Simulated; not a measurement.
## Charge state +3 of H_N in GaN (P6_3mc)

How does the lattice of GaN (P6_3mc) respond to H_N at charge +3, and which states lie at the filling edge? The model is a cell of 72 host atoms with 1 N taken out and 1 H put in.

Calculated with an electronic-structure code; plane-wave PAW DFT, r2SCAN and PBEsol; relaxation and single points of a defect supercell at fixed charge in a uniform background.

## Step 1: Starting point

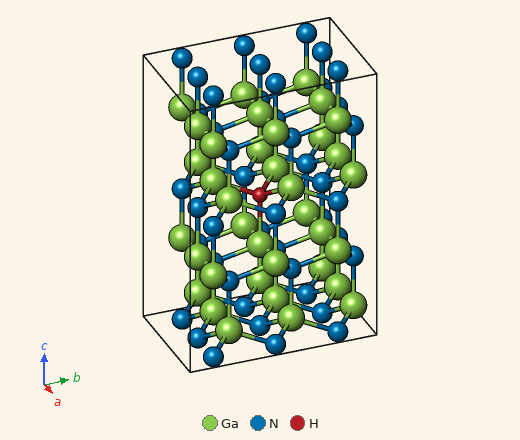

The cell as given, slightly off an axis (gallium green, nitrogen blue, hydrogen red). Some periodic images of atoms are drawn too.

The cell holds 72 atoms: 36 Ga, 35 N and 1 H. Its edges and angles: a = 9.550 Å, b = 9.550 Å, c = 10.368 Å, α = 90.0°, β = 90.0°, γ = 120.0°. It derives from GaN (space group P6_3mc). Nearest the centre at fractional (0.556, 0.444, 0.438): H35 at 0.00 Å, Ga26 at 1.95 Å, Ga58 at 1.95 Å, Ga34 at 1.95 Å, Ga33 at 1.95 Å, N28 at 3.18 Å, N32 at 3.18 Å, N60 at 3.18 Å. The cell carries charge +3.

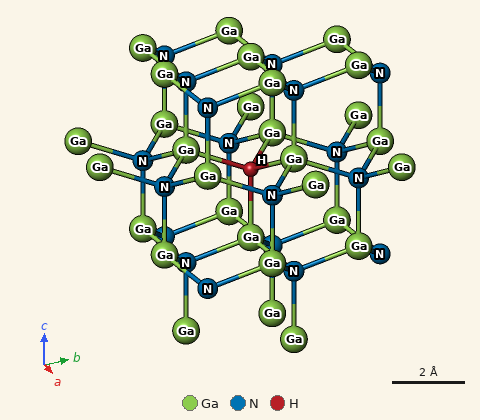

The atoms within 5 Å of the centre.

Coordinates:

```xyz
72
Lattice="9.5498 0.0000 0.0000 -4.7749 8.2704 0.0000 0.0000 0.0000 10.3677" Properties=species:S:1:pos:R:3 pbc="T T T"
Ga    1.5916    0.9189    2.5873
Ga    0.0000    1.8379    5.1792
N     1.5916    0.9189    4.5405
N     0.0000    1.8379    1.9486
Ga    1.5916    0.9189    7.7711
Ga    0.0000    1.8379   10.3630
N     1.5916    0.9189    9.7243
N     0.0000    1.8379    7.1324
Ga    0.0000    3.6757    2.5873
Ga   -1.5916    4.5947    5.1792
N     0.0000    3.6757    4.5405
N    -1.5916    4.5947    1.9486
Ga    0.0000    3.6757    7.7711
Ga   -1.5916    4.5947   10.3630
N     0.0000    3.6757    9.7243
N    -1.5916    4.5947    7.1324
Ga   -1.5916    6.4325    2.5873
Ga   -3.1833    7.3515    5.1792
N    -1.5916    6.4325    4.5405
N    -3.1833    7.3515    1.9486
Ga   -1.5916    6.4325    7.7711
Ga   -3.1833    7.3515   10.3630
N    -1.5916    6.4325    9.7243
N    -3.1833    7.3515    7.1324
Ga    4.7749    0.9189    2.5873
Ga    3.1833    1.8379    5.1792
N     4.7749    0.9189    4.5405
N     3.1833    1.8379    1.9486
Ga    4.7749    0.9189    7.7711
Ga    3.1833    1.8379   10.3630
N     4.7749    0.9189    9.7243
N     3.1833    1.8379    7.1324
Ga    3.1833    3.6757    2.5873
Ga    1.5916    4.5947    5.1792
H     3.1833    3.6757    4.5405
N     1.5916    4.5947    1.9486
Ga    3.1833    3.6757    7.7711
Ga    1.5916    4.5947   10.3630
N     3.1833    3.6757    9.7243
N     1.5916    4.5947    7.1324
Ga    1.5916    6.4325    2.5873
Ga    0.0000    7.3515    5.1792
N     1.5916    6.4325    4.5405
N     0.0000    7.3515    1.9486
Ga    1.5916    6.4325    7.7711
Ga    0.0000    7.3515   10.3630
N     1.5916    6.4325    9.7243
N     0.0000    7.3515    7.1324
Ga    7.9582    0.9189    2.5873
Ga    6.3665    1.8379    5.1792
N     7.9582    0.9189    4.5405
N     6.3665    1.8379    1.9486
Ga    7.9582    0.9189    7.7711
Ga    6.3665    1.8379   10.3630
N     7.9582    0.9189    9.7243
N     6.3665    1.8379    7.1324
Ga    6.3665    3.6757    2.5873
Ga    4.7749    4.5947    5.1792
N     6.3665    3.6757    4.5405
N     4.7749    4.5947    1.9486
Ga    6.3665    3.6757    7.7711
Ga    4.7749    4.5947   10.3630
N     6.3665    3.6757    9.7243
N     4.7749    4.5947    7.1324
Ga    4.7749    6.4325    2.5873
Ga    3.1833    7.3515    5.1792
N     4.7749    6.4325    4.5405
N     3.1833    7.3515    1.9486
Ga    4.7749    6.4325    7.7711
Ga    3.1833    7.3515   10.3630
N     4.7749    6.4325    9.7243
N     3.1833    7.3515    7.1324
```

Known beforehand: the electronic dielectric constant, (5.83, 5.83, 6.02), and the static one, (10.10, 10.10, 11.19), computed on the host (DFPT, PBEsol, on the r2SCAN cell), and a cell off the functional's own equilibrium shifts the ionic part.

The cell's shortest repeat is 9.5 Å.

The total moment is held at 1 μB.

## Step 2: Relaxation, r2SCAN

Random displacements of about 0.05 Å break the site symmetry at the start, so that the relaxation can reach a distorted minimum if there is one. Forces are taken at one point at (¼, ¼, ¼). The cell holds 3 electrons fewer than the neutral one, with a uniform background that keeps it neutral on the whole. The electron count is odd, so at least one spin is unpaired; this run locks the moment at 1 μB.

The input, qp3_M1.relax/input.yaml:

```yaml
crystal:
  lattice:
    - [3.18327254, 0.0, 0.0]
    - [-1.59163627, 2.75679489, 0.0]
    - [0.0, 0.0, 5.18383161]
  atoms:
    - { symbol: Ga, position: [0.66666667, 0.33333333, 0.49910624] }
    - { symbol: Ga, position: [0.33333333, 0.66666667, 0.99910624] }
    - { symbol: "N", position: [0.66666667, 0.33333333, 0.87589376] }
    - { symbol: "N", position: [0.33333333, 0.66666667, 0.37589376] }
  supercell: [3, 3, 2]
  defects: [{ substitution: { at: 34, symbol: H } }]
total_charge: 3
basis:
  ecutwfc: 500
  xc_grid: 2
hamiltonian:
  xc: r2scan
  pseudopotentials: { kind: paw, paw: { folder: soft_1 } }
kpoints:
  mp_grid: { grid: [1, 1, 1], shift: [0.25, 0.25, 0.25] }
magnetization:
  spin_polarized: true
  initial_magnetization: 1
  spin_locking: { lock_magnetization: hard }
scf:
  occupations: { method: fixed }
  max_iter: 80
output:
  forces: true
  charged_corrections: { epsilon: [5.83, 5.83, 6.02], static_epsilon: [10.1, 10.1, 11.19] }
relax:
  f_tol: 0.02
  max_steps: 80
  random_displacement: { amplitude: 0.05, seed: 1450 }
checkpoint:
  write: "../qp3_M1.relax.run"
  compress: false
  write_wavefunctions: true
  write_every: 100000
```

Command:

```
$ dft run input.yaml --threads 4 --pin off --max-ram 15073MiB --backend cpu --events-out ev --progress --plain --runs-dir out
```

Numbers of over 12 decimals in the logs are rounded to 6 here.

Log:

```text
[... repeated set-up lines and file paths are left out, and long positions are rounded to six places ...]
Warning: This run holds its total moment fixed (magnetization.spin_locking.lock_magnetization: hard) and mixes its density by anderson or broyden (scf.mixing.algorithm, typed or taken by auto). [...]
Engine: dft, aarch64-unknown-linux-gnu
Pseudopotentials: kind: paw
Pseudopotential: Ga, paw, valence charge 13, recommended cutoff 500 eV (meta_gga), soft_1/Ga.paw
Pseudopotential: N, paw, valence charge 5, recommended cutoff 500 eV (meta_gga), soft_1/N.paw
Pseudopotential: H, paw, valence charge 1, recommended cutoff 500 eV (meta_gga), soft_1/H.paw
Functional definition: r2SCAN
  parameter k0 = 0.174
  parameter k1 = 0.065
  parameter a1 = 4.9479
  exchange = r2scan_x(k0 = k0, k1 = k1, a1 = a1)
  correlation = r2scan_c
Crystal: 72 atoms, lattice volume = 818.845 Å³
Basis set: ecut = 500 eV, 20899 PW (Γ), exchange–correlation on 144×144×160 points (8 copies of the dense FFT grid, shifted against one another)
Bands: 393, of which v1, the nominal top of the filled ones, is band 321 counted from 1 (320 counted from 0)
Symmetry: 1 space group operations
k-points: 1
Non-local potential: Ga, projectors of the file, l = 0: 2, l = 1: 2, l = 2: 3, l = 3: 1
Non-local potential: N, projectors of the file, l = 0: 2, l = 1: 2, l = 2: 1
Non-local potential: H, projectors of the file, l = 0: 2, l = 1: 1
PAW form: soft (Blöchl's): semilocal exchange-correlation on the pseudo side does not see the compensation charge
PAW frozen core: Ga, regenerated for the run's functional (the file was generated under x = pbe(κ = 0.804, μ = 0.219515), c = pbe(β = 0.066725))
PAW frozen core: N, regenerated for the run's functional (the file was generated under x = pbe(κ = 0.804, μ = 0.219515), c = pbe(β = 0.066725))
PAW one-centre angular grid: Ga, 590 points (default); XC on 160 Gauss nodes
PAW one-centre angular grid: N, 302 points (default); XC on 160 Gauss nodes
PAW one-centre angular grid: H, 302 points (default); XC on 160 Gauss nodes
Initial density: superposition of atomic densities (chi_scale 0.1, normalization cell, long waves kept (reshape's long-wave potential 0.24 eV rms))
Starting moments: Σ|m| = 1 μB on 72 of 72 sites
Initial wavefunctions: pseudopotential atomic-orbital guess
Functional: x = r2scan, c = r2scan; τ floored in thin density (d = 2e-4 eV/Å³)
SCF iter   1: F=—  HF=-150030.600517 eV  |F-HF|=—  |Δ(HF+E_count)|=         —  Δρ=6.43e-2 (↑6.36e-2 ↓6.43e-2)  dr2=9.69e1  dr2_τ=2.36e0  dr2_m=3.94e-2  M=1.000 μB ∫|m|=1.034 μB  β_m=1.20  ethr=3.10e-3  ⟨swp⟩=4.0  Hψ=2038  notcnv=0  defer=136
preconditioner: auto → Resta (q_TF=auto, 2.619 Å⁻¹)  ε∞=4.3  [insulator: Δε(μ)=0.033 eV  Ē_g=18.139 eV  n_scr=236 (ndim 8)  ℏωp=32.9 eV  f_vac=0.000  ε∞_Penn≈4.3]
spin=Collinear: Resta preconditioning applied to the charge; magnetization (m = ρ↑ − ρ↓) channel mixes plain (no charge-response kernel on spin).
SCF iter   2: F=—  HF=-150012.271239 eV  |F-HF|=—  |Δ(HF+E_count)|=    1.83e1  Δρ=4.08e-2 (↑4.08e-2 ↓4.03e-2)  dr2=3.50e1  dr2_τ=1.32e-1  dr2_m=1.10e-3  M=1.000 μB ∫|m|=1.220 μB  β_m=1.20  ethr=3.10e-3  ⟨swp⟩=2.0  Hψ=1483  notcnv=0  defer=138  κ⁻¹=1.0e0(r=1)
SCF iter   3: F=—  HF=-150008.012855 eV  |F-HF|=—  |Δ(HF+E_count)|=    4.26e0  Δρ=1.73e-2 (↑1.69e-2 ↓1.73e-2)  dr2=5.41e0  dr2_τ=3.04e-2  dr2_m=1.88e-3  M=1.000 μB ∫|m|=1.287 μB  β_m=1.20  ethr=3.10e-3  ⟨swp⟩=3.0  Hψ=1504  notcnv=0  defer=138  κ⁻¹=7.1e-2(r=2)
SCF iter   4: F=—  HF=-150007.484090 eV  |F-HF|=—  |Δ(HF+E_count)|=   5.29e-1  Δρ=8.98e-3 (↑8.98e-3 ↓8.83e-3)  dr2=1.61e0  dr2_τ=1.42e-2  dr2_m=5.01e-4  M=1.000 μB ∫|m|=1.250 μB  β_m=1.20  ethr=8.44e-4  ⟨swp⟩=2.0  Hψ=860  notcnv=0  defer=141  κ⁻¹=1.1e-2(r=3)
SCF iter   5: F=—  HF=-150007.358067 eV  |F-HF|=—  |Δ(HF+E_count)|=   1.26e-1  Δρ=2.88e-3 (↑2.88e-3 ↓2.67e-3)  dr2=1.16e-1  dr2_τ=6.66e-4  dr2_m=6.19e-4  M=1.000 μB ∫|m|=1.234 μB  β_m=1.20  ethr=2.51e-4  ⟨swp⟩=3.0  Hψ=1294  notcnv=0  defer=141  κ⁻¹=2.3e-4(r=4)
SCF iter   6: F=—  HF=-150007.417203 eV  |F-HF|=—  |Δ(HF+E_count)|=   5.91e-2  Δρ=2.01e-3 (↑1.65e-3 ↓2.01e-3)  dr2=4.92e-2  dr2_τ=2.24e-4  dr2_m=4.97e-4  M=1.000 μB ∫|m|=1.254 μB  β_m=1.20  ethr=1.81e-5  ⟨swp⟩=2.5  Hψ=1250  notcnv=0  defer=141  κ⁻¹=1.7e-4(r=5)
SCF iter   7: F=—  HF=-150007.440440 eV  |F-HF|=—  |Δ(HF+E_count)|=   2.32e-2  Δρ=5.95e-4 (↑5.95e-4 ↓5.81e-4)  dr2=8.39e-3  dr2_τ=5.75e-5  dr2_m=1.62e-4  M=1.000 μB ∫|m|=1.259 μB  β_m=1.20  ethr=7.67e-6  ⟨swp⟩=3.0  Hψ=1294  notcnv=0  defer=141  κ⁻¹=9.6e-5(r=6)
SCF iter   8: F=—  HF=-150007.440086 eV  |F-HF|=—  |Δ(HF+E_count)|=   3.54e-4  Δρ=2.17e-4 (↑2.17e-4 ↓1.81e-4)  dr2=5.50e-4  dr2_τ=1.44e-5  dr2_m=4.69e-5  M=1.000 μB ∫|m|=1.246 μB  β_m=1.20  ethr=1.31e-6  ⟨swp⟩=2.0  Hψ=1314  notcnv=0  defer=141  κ⁻¹=2.4e-5(r=7)
SCF iter   9: F=—  HF=-150007.440628 eV  |F-HF|=—  |Δ(HF+E_count)|=   5.42e-4  Δρ=1.57e-4 (↑1.42e-4 ↓1.57e-4)  dr2=2.53e-4  dr2_τ=3.35e-6  dr2_m=1.86e-5  M=1.000 μB ∫|m|=1.248 μB  β_m=1.20  ethr=8.58e-8  ⟨swp⟩=2.0  Hψ=1246  notcnv=0  defer=141  κ⁻¹=2.9e-6(r=8)
SCF iter  10: F=—  HF=-150007.441359 eV  |F-HF|=—  |Δ(HF+E_count)|=   7.31e-4  Δρ=1.28e-4 (↑9.17e-5 ↓1.28e-4)  dr2=1.57e-4  dr2_τ=1.35e-6  dr2_m=1.07e-5  M=1.000 μB ∫|m|=1.248 μB  β_m=1.20  ethr=3.94e-8  ⟨swp⟩=2.0  Hψ=1359  notcnv=0  defer=141  κ⁻¹=1.3e-6(r=8)
SCF iter  11: F=—  HF=-150007.441597 eV  |F-HF|=—  |Δ(HF+E_count)|=   2.38e-4  Δρ=1.04e-4 (↑6.56e-5 ↓1.04e-4)  dr2=1.06e-4  dr2_τ=7.92e-7  dr2_m=5.58e-6  M=1.000 μB ∫|m|=1.248 μB  β_m=1.20  ethr=2.44e-8  ⟨swp⟩=2.0  Hψ=1260  notcnv=0  defer=141  κ⁻¹=2.1e-6(r=8)
SCF iter  12: F=—  HF=-150007.441750 eV  |F-HF|=—  |Δ(HF+E_count)|=   1.54e-4  Δρ=4.82e-5 (↑4.10e-5 ↓4.82e-5)  dr2=2.73e-5  dr2_τ=2.51e-7  dr2_m=8.85e-7  M=1.000 μB ∫|m|=1.248 μB  β_m=1.20  ethr=1.65e-8  ⟨swp⟩=2.0  Hψ=1290  notcnv=0  defer=141  κ⁻¹=1.2e-6(r=8)
SCF iter  13: F=—  HF=-150007.441787 eV  |F-HF|=—  |Δ(HF+E_count)|=   3.70e-5  Δρ=1.61e-5 (↑1.61e-5 ↓1.57e-5)  dr2=4.14e-6  dr2_τ=4.03e-8  dr2_m=1.79e-7  M=1.000 μB ∫|m|=1.248 μB  β_m=1.20  ethr=1.56e-9  ⟨swp⟩=3.0  Hψ=2076  notcnv=0  κ⁻¹=7.7e-5(r=8)
SCF iter  14: F=—  HF=-150007.441792 eV  |F-HF|=—  |Δ(HF+E_count)|=   4.44e-6  Δρ=1.12e-5 (↑7.07e-6 ↓1.12e-5)  dr2=1.47e-6  dr2_τ=1.76e-8  dr2_m=1.70e-7  M=1.000 μB ∫|m|=1.248 μB  β_m=1.20  ethr=6.45e-10  ⟨swp⟩=3.0  Hψ=1927  notcnv=0  κ⁻¹=2.0e-5(r=8)
SCF iter  15: F=-150007.441793 eV  HF=-150007.441793 eV  |F-HF|=1.50e-7  |Δ(HF+E_count)|=   1.03e-6  Δρ=7.58e-6 (↑4.43e-6 ↓7.58e-6)  dr2=6.39e-7  dr2_τ=6.46e-9  dr2_m=5.99e-8  M=1.000 μB ∫|m|=1.248 μB  ethr=2.30e-10  ⟨swp⟩=2.5  Hψ=1514  notcnv=0
[...]
SCF iter   4: F=—  HF=-150010.159345 eV  |F-HF|=—  |Δ(HF+E_count)|=   3.18e-5  Δρ=4.88e-5 (↑4.74e-5 ↓4.88e-5)  dr2=7.31e-5  dr2_τ=1.75e-7  dr2_m=3.88e-8  M=1.000 μB ∫|m|=1.248 μB  β_m=1.20  ethr=1.20e-7  ⟨swp⟩=2.0  Hψ=1292  notcnv=0  defer=141  κ⁻¹=4.7e-3(r=3)
SCF iter   5: F=—  HF=-150010.159869 eV  |F-HF|=—  |Δ(HF+E_count)|=   5.25e-4  Δρ=3.30e-5 (↑3.30e-5 ↓3.08e-5)  dr2=2.40e-5  dr2_τ=4.29e-8  dr2_m=6.25e-8  M=1.000 μB ∫|m|=1.248 μB  β_m=1.20  ethr=1.14e-8  ⟨swp⟩=2.0  Hψ=1214  notcnv=0  defer=137  κ⁻¹=1.3e-3(r=4)
SCF iter   6: F=—  HF=-150010.159870 eV  |F-HF|=—  |Δ(HF+E_count)|=   6.34e-8  Δρ=1.32e-5 (↑1.11e-5 ↓1.32e-5)  dr2=4.15e-6  dr2_τ=1.91e-8  dr2_m=3.97e-8  M=1.000 μB ∫|m|=1.248 μB  β_m=1.20  ethr=3.75e-9  ⟨swp⟩=2.0  Hψ=1172  notcnv=0  defer=137  κ⁻¹=6.9e-4(r=5)
SCF iter   7: F=—  HF=-150010.159869 eV  |F-HF|=—  |Δ(HF+E_count)|=   8.06e-7  Δρ=4.60e-6 (↑3.58e-6 ↓4.60e-6)  dr2=3.19e-7  dr2_τ=2.80e-9  dr2_m=1.34e-8  M=1.000 μB ∫|m|=1.248 μB  β_m=1.20  ethr=6.47e-10  ⟨swp⟩=2.0  Hψ=1220  notcnv=0  defer=137  κ⁻¹=9.4e-5(r=6)
SCF iter   8: F=—  HF=-150010.159869 eV  |F-HF|=—  |Δ(HF+E_count)|=   5.53e-7  Δρ=3.14e-6 (↑3.14e-6 ↓2.87e-6)  dr2=1.58e-7  dr2_τ=9.42e-10  dr2_m=9.65e-10  M=1.000 μB ∫|m|=1.248 μB  β_m=1.20  ethr=1.56e-11  ⟨swp⟩=3.0  Hψ=2076  notcnv=0  κ⁻¹=1.9e-5(r=7)
SCF iter   9: F=—  HF=-150010.159870 eV  |F-HF|=—  |Δ(HF+E_count)|=   5.94e-7  Δρ=1.62e-6 (↑1.48e-6 ↓1.62e-6)  dr2=4.79e-8  dr2_τ=3.37e-10  dr2_m=7.19e-10  M=1.000 μB ∫|m|=1.248 μB  β_m=1.20  ethr=1.56e-11  ⟨swp⟩=3.0  Hψ=2076  notcnv=0  κ⁻¹=2.6e-6(r=8)
SCF iter  10: F=-150010.159870 eV  HF=-150010.159870 eV  |F-HF|=7.48e-9  |Δ(HF+E_count)|=   1.11e-7  Δρ=7.01e-7 (↑7.01e-7 ↓6.84e-7)  dr2=1.10e-8  dr2_τ=8.08e-11  dr2_m=1.35e-10  M=1.000 μB ∫|m|=1.248 μB  ethr=7.47e-12  ⟨swp⟩=3.0  Hψ=2076  notcnv=0
SCF 10 converged in 10 iterations: F = -150010.159870 eV  dr2 = 1.10e-8
relax step  10: F+E_penalty+E_count = -150010.15986996 eV  Δ(F+E_penalty+E_count) = -7.154e-4 eV  max|allowed force component| = 8.205e-3 eV/Å  Δτ_max = 0.0219 Å  (10 SCF iters, accepted)
NSCF: frozen V_eff on 1 k-points
the band table was solved once a step of the walk had ended and its energy, with any forces and stress, was formed, with the checks that follow a solve (2867 applications of the Hamiltonian). They found nothing against the state; [...]
iter 1 solved again at ethr=1.71e-12 eV; its pass at ethr=3.10e-3 eV (dr2=1.10e-8 eV) is discarded
SCF iter   1: F=—  HF=-150010.159870 eV  |F-HF|=—  |Δ(HF+E_count)|=         —  Δρ=7.01e-7 (↑7.01e-7 ↓6.84e-7)  dr2=1.10e-8  dr2_τ=8.07e-11  dr2_m=1.35e-10  M=1.000 μB ∫|m|=1.248 μB  β_m=1.20  ethr=1.71e-12  ⟨swp⟩=2.0  Hψ=2796  notcnv=0
SCF iter   2: F=-150010.159870 eV  HF=-150010.159870 eV  |F-HF|=5.12e-9  |Δ(HF+E_count)|=   3.67e-9  Δρ=5.34e-7 (↑5.22e-7 ↓5.34e-7)  dr2=6.69e-9  dr2_τ=3.12e-11  dr2_m=9.93e-12  M=1.000 μB ∫|m|=1.248 μB  ethr=1.71e-12  ⟨swp⟩=2.0  Hψ=1435  notcnv=0
SCF 11 converged in 2 iterations: F = -150010.159870 eV  dr2 = 6.69e-9
NSCF: frozen V_eff on 1 k-points
the band table was solved once a step of the walk had ended and its energy, with any forces and stress, was formed, with the checks that follow a solve (2207 applications of the Hamiltonian). They found nothing against the state; [...]
SCF converged after 2 iterations
Stability not checked: this state was not tested for a lower state beside it, because the mixer in use, unlike msr1, does not test its closes by its own steps (another_mixer; see scf.mixing.algorithm and scf.lower_state_search)
Magnetization: 1.0000 μB (321.0000 up, 320.0000 down)
Absolute magnetization: 1.2500 μB (∫|ρ↑−ρ↓|, with the PAW one-centre terms)
Spin contamination: 0.0014 ħ² per cell (⟨S²⟩ above its minimum at these occupations)
Per-site moments (μB) at R_I (Å): [(0.00144431, 0.798881), (0.000571829, 0.799609), (0.014259, 0.781408), [... 69 left out ...]
Free energy (F): -150010.159870 eV
Harris-Foulkes:  -150010.159870 eV  (|F-HF|=5.12e-9)
Internal energy: -150010.159870 eV  (E = F + TS)
E sigma→0 (E₀):  -150010.159870 eV
Fermi energy:    8.970295 (↑ 8.948882, ↓ 8.970295) eV
--- Per-component energies (eV) ---
  E_band       = -631.195537
  E_kinetic    = 8494.547469
  E_local      = -51549.951012  (includes V_loc(G=0)·N_el)
  E_nonlocal   = -1949.904310
  E_hartree    = 32636.308309
  E_xc         = -4089.928790
  E_vxc        = -4925.773977  (∫ρ·V_xc dr)
  E_paw        = -76951.897051  (= ΣΔE_a)
  E_vpaw       = -16240.717410  (= ΣTr[D̂ρ^β])
  E_aug_tail   = 0.000835  (compensation charges beyond the density's cutoff)
  E_vtau       = 267.986534  (kinetic-family band-sum trace: ∫τ·v_τ [+ j·A + Jᵃ·Aᵃ] dr)
  E_ewald      = -56574.790199
  E_core_change = -24.545120  (= ΣΔE_core)
  E_smearing   = -0.000000  (= −TS)
  E_closure    = -0.000000  (closes the sum)
  E_deformation_potential = 53.991994  (in the stress; not in F)
  Σ components = -150010.159870   (vs F -150010.159870, Δ=0.00e0)
--- Forces (eV/Å), atoms counted from 1 ---
  atom   1  Ga    -0.00185226     0.00001937    -0.00253378
  atom   2  Ga    -0.00283177     0.00272504     0.00152540
  [... 23 atoms left out ...]
  atom  26  Ga    -0.00187029    -0.00687533     0.00190505
  [... 1 atom left out ...]
  atom  28  N      0.00119379    -0.00134789     0.00197834
  [... 3 atoms left out ...]
  atom  32  N      0.00098668     0.00227508    -0.00327577
  atom  33  Ga    -0.00318819     0.00428414     0.00499133
  atom  34  Ga     0.00823298    -0.00420562    -0.00138121
  atom  35  H     -0.00487930    -0.00223732    -0.00254557
  atom  36  N      0.00006130     0.00030756    -0.00233057
  [... 21 atoms left out ...]
  atom  58  Ga    -0.00382401     0.00193724    -0.00266686
  [... 1 atom left out ...]
  atom  60  N      0.00165038     0.00039248    -0.00040578
  [... 3 atoms left out ...]
  atom  64  N      0.00009808     0.00047100     0.00111323
  [... 8 atoms left out ...]
  max |Σ_I F_I| component: 9.03e-3 eV/Å
--- Charged-cell corrections in eV (Makov–Payne, q = +3.000 e, ε = [10.100, 10.100, 11.190]) ---
  F (periodic)     = -150010.159870  (uncorrected; the corrections below are reported, never added to it)
  E_corr1          = +1.888893  (monopole, q²α_M/2ε̄L, of the cell on which ε is isotropic)
  F Makov-Payne    = -150008.270977  (F + E_corr1; no measured alignment; for a localised charge, not one spread in a band: unchecked)
  no potential alignment in this run, which stands beside a crystal: run the host's input off dft write-host-input, and read the two finished runs by dft place-levels (neither reads a slab, a wire or a sheet, whose cell leaves a vacuum)
--- Band table (eV) ---
  k-point 0 ↑: bands = ["-7.2724", "-7.1097", "-7.0440", "-7.0000", [... 385 left out ...] "18.4145", "18.4433", "18.5247", "18.7975"]
  k-point 0 ↓: bands = ["-7.2430", "-7.0808", "-7.0191", "-6.9696", [... 385 left out ...] "18.4391", "18.4606", "18.5453", "18.8123"]
--- Relaxed structure (10 steps of the walk, 9 accepted, 0 SCFs on fresh bases) ---
  F+E_penalty+E_count = -150010.15986996 eV   max|allowed force component| = 8.205e-3 eV/Å
  atoms:
    - { symbol: Ga, position: [0.220447, 0.110146, 0.249169] }
    - { symbol: Ga, position: [0.108861, 0.221545, 0.500928] }
    [... 23 atoms left out ...]
    - { symbol: Ga, position: [0.432700, 0.200548, 0.506672] }
    [... 1 atom left out ...]
    - { symbol: N, position: [0.443209, 0.220468, 0.188652] }
    [... 3 atoms left out ...]
    - { symbol: N, position: [0.444617, 0.222691, 0.688797] }
    - { symbol: Ga, position: [0.554874, 0.444289, 0.220303] }
    - { symbol: Ga, position: [0.436585, 0.562566, 0.504745] }
    - { symbol: H, position: [0.546628, 0.447955, 0.451267] }
    - { symbol: N, position: [0.443132, 0.556234, 0.188242] }
    [... 21 atoms left out ...]
    - { symbol: Ga, position: [0.802093, 0.568155, 0.507649] }
    [... 1 atom left out ...]
    - { symbol: N, position: [0.778826, 0.556193, 0.189062] }
    [... 3 atoms left out ...]
    - { symbol: N, position: [0.777143, 0.555017, 0.689213] }
    [... 8 atoms left out ...]
```

Run time: 11 min. Hardware: 4 threads of Arm Neoverse V2, shared host; peak memory 4.9 GiB; 44 min of CPU time.

(Part 1 of 2 ends here.)

[Logs are printed without paths, hosts, clocks, repeated set-up lines and the standing remarks that a program may print on its own settings, such as how far it seeks lower states.]

[Hosts, paths, dates, database ids (printed as entryN), source tags and the programs' standing remarks are cut or masked in the printed files.]

[A defect's name tells the site on which it was built; relaxed atoms can leave that site.]

[For some hosts the program warned that the k-mesh of the response run may be too coarse for force constants and the static dielectric constant; such warnings are not shown here.]
